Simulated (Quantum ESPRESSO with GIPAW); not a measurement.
# Octahedral tilting in CaTiO3 seen by 17O

Starting from the cubic perovskite, neighbouring octahedra are turned by θ about [001] in opposite senses, in all three directions (tilt system a⁰a⁰c⁻). The cell and the cations are held, so the in-plane bonds lengthen as 1/cos θ. GIPAW with PBEsol and plane-wave PAW files from pslibrary 1.0.0 recipes (Ti spn, Ca spn, O n), cutoffs 60 and 576 Ry, a 5×5×5 mesh in every shielding run (Quantum ESPRESSO with GIPAW, a patched development version), without spin-orbit coupling. The atoms are held where the series puts them. The cells were built for this series from an entry of the Crystallography Open Database, taken as a prototype, and need not be stable phases. The shielding is averaged over all O atoms of the cell.

One member of the series, CaTiO3 (I4/mcm) at 6 °, as used in the shielding run:

```
Ti Ca O
1.0
     0.00000    3.83000    3.83000
     3.83000    0.00000    3.83000
     3.83000    3.83000    0.00000
Ti Ca O
2 2 6
Direct
  0.00000 0.00000 0.00000
  0.50000 0.50000 0.50000
  0.25000 0.25000 0.25000
  0.75000 0.75000 0.75000
  0.77628 0.22372 0.27628
  0.27628 0.72372 0.22372
  0.25000 0.25000 0.75000
  0.22372 0.77628 0.72372
  0.72372 0.27628 0.77628
  0.75000 0.75000 0.25000
```

| angle θ (°) | θ² (deg²) | shortest bond, mean over sites, at O (Å) | mean σ_iso of O (ppm) |
| --- | --- | --- | --- |
| 0 | 0.00 | 1.9150 | -249.14 |
| 1.5 | 2.25 | 1.9154 | -249.09 |
| 3 | 9.00 | 1.9168 | -248.96 |
| 4.5 | 20.25 | 1.9189 | -248.79 |
| 6 | 36.00 | 1.9220 | -248.73 |
| 7.5 | 56.25 | 1.9260 | ? |
| 9 | 81.00 | 1.9309 | -249.49 |
| 10.5 | 110.25 | 1.9367 | -250.64 |
| 12 | 144.00 | 1.9435 | -252.54 |

**Task.** Fit mean σ_iso of O against x, the square of the angle in deg²; judge whether a straight line is enough, and predict the withheld row (x = 56.25 deg²).

1. The 8 known rows give Σx = 402.75, Σy = -1997.38, Σx² = 41244.1875 and Σxy = -101000.8800.

2. Slope b = (nΣxy − ΣxΣy)/(nΣx² − (Σx)²) = -0.021236 and intercept a = (Σy − bΣx)/n = -248.603 ppm.

3. Residuals y − a − bx, in the order of the table: -0.54, -0.44, -0.17, +0.24, +0.64, +0.83, +0.30, -0.88 ppm; r.m.s. 0.56 ppm, R² = 0.789. They bend, and a quadratic term takes most of them away: y = -249.11768 + 0.02079043 x − 3.10635e-4 x², r.m.s. 0.028 ppm. The parabola has its maximum at x = 33.5, inside the range, and the rows turn too.

4. At x = 56.25 deg², inside the fitted range, the line gives -249.80 ppm and the parabola -248.93 ppm.

5. The run gives -248.90 ppm. The line misses by -0.90 ppm, the parabola by -0.03 ppm; that is within twice the r.m.s. of the parabola. Verdict: a line is not enough; the parabola both fits and predicts better.

Between neighbouring rows of the full table the slope is +0.22 ppm for 10 deg² of θ² at the low end and -0.56 at the high end. Turning by −θ gives the same structure shifted by one cell, so a mean over an element is even in θ: hence the fit against θ². Semilocal functionals tend to put the empty d states of Ca and Ti too low, which overstates the deshielding of O next to them. The macroscopic shape term is left out. It is common to all sites of a cell; for a sphere, judged roughly from the xx and yy parts of the valence susceptibility, it lies between 4.3 and 4.9 ppm in these runs.

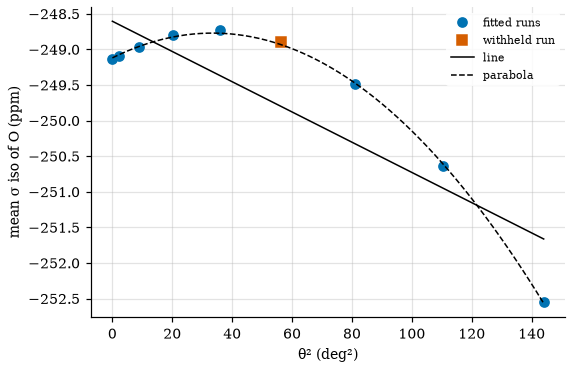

mean σ_iso of O against θ².

Measured cost of this study's runs, whether or not they are used above (PBEsol, CaTiO3, 10 atoms, cutoff 60 Ry), all on 4 MPI ranks of Arm Neoverse V1, shared host:

| program | run | k-mesh | runs | wall time |
| --- | --- | --- | --- | --- |
| Quantum ESPRESSO's pw.x | SCF | 4×4×4 | 9 | 98 s to 3.6 min each |
| Quantum ESPRESSO's pw.x | SCF | 5×5×5 | 9 | 4 to 5.5 min each |
| Quantum ESPRESSO's gipaw.x | NMR shieldings | 5×5×5 | 9 | 16 to 33 min each |

Each time is that of one step. Some steps read the files of earlier runs, which need not all be listed here.

[Logs are printed without paths, hosts, clocks, repeated set-up lines and the standing remarks that a program may print on its own settings, such as how far it seeks lower states.]

[Hosts, paths, dates, database ids (printed as entryN), source tags and the programs' standing remarks are cut or masked in the printed files.]

[This study's Quantum ESPRESSO runs used a patched development version (8.0dev).]
